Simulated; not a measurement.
# How the atoms of La₂O₃ vibrate

La₂O₃ in the trigonal space group P3̄m1, a = 3.929 Å and c = 6.074 Å. The arrows show how the atoms move in two of the vibrations at the zone centre; half a period later all arrows turn round. Modes computed with r²SCAN+rvv10 by finite displacements in a 1 × 1 × 1 supercell, at the computed lattice constants.

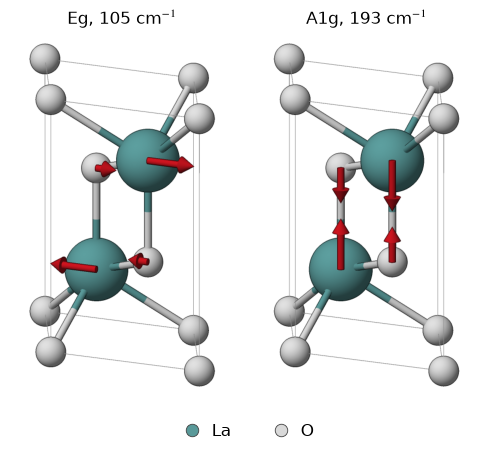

The Eg mode at 105 cm⁻¹ is twofold, so the motion can also point elsewhere; in it La has 98 % of the kinetic energy. The A1g mode at 193 cm⁻¹: La has 95 % of the kinetic energy.

Run time: 33 s on 4 threads of AMD EPYC 9B45 (Zen 5), shared host (finite-displacement phonons, r2SCAN+rVV10, La2O3, 5 atoms, k-mesh 6×6×4, cutoff 500 eV, supercell 1×1×1).
